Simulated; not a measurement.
## Run report: GdCoC, single-point calculation (part 1 of 3)

System: GdCoC (P4₂/mmc, 6 atoms in the cell).
Method: DFT PBEsol, scalar-relativistic, plane waves, PAW, spin-polarised.

The structure derives from a Materials Project entry. Figures and captions count atoms from 1; the log counts them from 0 in places.

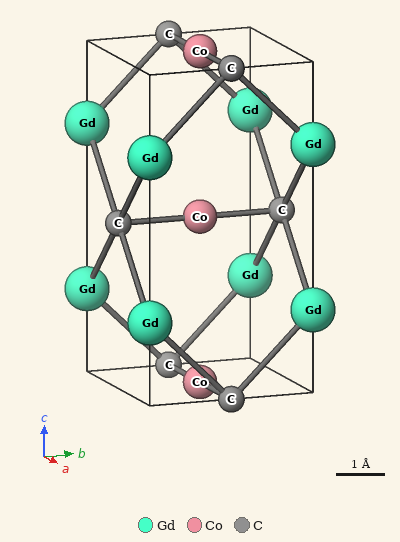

*The structure (ball-and-stick view of the cell of the calculation, seen slightly off an axis). An atom can appear more than once, as a periodic image.*

Near neighbours in the periodic cell (some may lie outside the picture): Gd has 4 C at 2.54 Å; Co has 2 C at 1.83 Å; C has 2 Co at 1.83 Å and 4 Gd at 2.54 Å.

**Summary**

- outcome: converged
- space group (tolerance 0.01 Å): P4₂/mmc (131)
- electrons treated: 78
- free energy: −29137.0462 eV
- Fermi energy: 13.515 eV
- gap on the k-point mesh: none (metallic)
- net moment of the cell: 13.61 μB
- integrated absolute moment: 14.79 μB
- pressure: −7.55 GPa
- largest force (length of the vector): under 0.001 eV/Å
- hardware: 8 threads of Intel Xeon (Granite Rapids), 32 GiB of memory available, shared host
- wall time: 15 s (CPU time 1.8 min)
- peak memory: 1.4 GiB

**Remarks**

The electronic state found may not be the lowest one. The cell is under a tension of 7.6 GPa at this level, so it is not at its equilibrium volume.

**The input**
```yaml
crystal:
  lattice:
    - [3.65676632, 0.0, 0.0]
    - [0.0, 3.65676632, 0.0]
    - [0.0, 0.0, 7.08054573]
  atoms:
    - { symbol: Gd, position: [0.0, 0.0, 0.75], spin: 6.98 }
    - { symbol: Gd, position: [0.0, 0.0, 0.25], spin: 6.98 }
    - { symbol: Co, position: [0.5, 0.5, 0.0], spin: 1.3 }
    - { symbol: Co, position: [0.5, 0.5, 0.5], spin: 1.3 }
    - { symbol: C, position: [0.5, 0.0, 0.5] }
    - { symbol: C, position: [0.0, 0.5, 0.0] }
basis:
  ecutwfc: 420
kpoints:
  mp_grid: { grid: [6, 6, 4] }
hamiltonian:
  xc: pbesol
scf:
  occupations: { method: gaussian, width: 0.1 }
  lower_state_search: "off"
output:
  forces: true
  stress: true
  eigenvalues: true
  populations: true
  hubbard: { sites: [{ species: Gd, l: f }] }
magnetization:
  spin_polarized: true
```

Launch command:
```bash
dft run input.yaml --threads 8 --pin off --max-ram 14336MiB --backend cpu --events-out ev --progress --plain --runs-dir out
```

**What the program printed**
```
Gd: projections on atomic orbitals take those of the free atom [Kr 4d10] 4f7 5s2 5p6 5d1 6s2, of charge +0.00 (hamiltonian.pseudopotentials.projection_atoms); the dataset's partial waves leave at most 2.5e-4 of an orbital's norm unspanned inside its sphere
Engine: dft, x86_64-unknown-linux-gnu
Pseudopotentials: kind: paw
Pseudopotential: Gd, paw, valence charge 18, recommended cutoff 420 eV (normal), Gd.paw
Pseudopotential: Co, paw, valence charge 17, recommended cutoff 420 eV (normal), Co.paw
Pseudopotential: C, paw, valence charge 4, recommended cutoff 420 eV (normal), C.paw
Functional definition: PBEsol
  exchange = pbesol_x
  correlation = pbesol_c
Crystal: 6 atoms, lattice volume = 94.681 Å³
Basis set: ecut = 420 eV, 1863 PW (Γ), exchange–correlation on 50×50×96 points (8 copies of the dense FFT grid, shifted against one another)
Bands: 57, of which v1, the nominal top of the filled ones, is band 39 counted from 1 (38 counted from 0)
Symmetry: 16 space group operations
Space group: P42/mmc (ITA 131), of the structure as read, at distance tolerance 4.6e-5 Å
Magnetic group: BNS 131.435 (UNI 1095), of the structure as read, at distance tolerance 4.6e-5 Å
k-points: 30 of 144
Non-local potential: Gd, projectors of the file, l = 0: 3, l = 1: 2, l = 2: 2, l = 3: 3
Non-local potential: Co, projectors of the file, l = 0: 3, l = 1: 2, l = 2: 3, l = 3: 1
Non-local potential: C, projectors of the file, l = 0: 2, l = 1: 2, l = 2: 1
PAW form: soft (Blöchl's): semilocal exchange-correlation on the pseudo side does not see the compensation charge
PAW frozen core: Gd, regenerated for the run's functional, and the local potential with it (the file was generated under x = pbe(κ = 0.804, μ = 0.2195149727645171), c = pbe(β = 0.06672455060314922))
PAW frozen core: Co, regenerated for the run's functional, and the local potential with it (the file was generated under x = pbe(κ = 0.804, μ = 0.2195149727645171), c = pbe(β = 0.06672455060314922))
PAW frozen core: C, regenerated for the run's functional, and the local potential with it (the file was generated under x = pbe(κ = 0.804, μ = 0.2195149727645171), c = pbe(β = 0.06672455060314922))
PAW one-centre angular grid: Gd, 590 points (default); XC on 64 Gauss nodes
PAW one-centre angular grid: Co, 590 points (default); XC on 64 Gauss nodes
PAW one-centre angular grid: C, 110 points (default); XC on 64 Gauss nodes
Initial density: superposition of atomic densities (chi_scale 0.1, normalization cell, long waves kept (reshape's long-wave potential 0.00 eV rms))
Starting moments: Σ|m| = 16.56 μB on 4 of 6 sites
Initial wavefunctions: pseudopotential atomic-orbital guess
Functional: x = pbesol(κ = 0.804, μ = 0.12345679012345678), c = pbesol(β = 0.046)
```
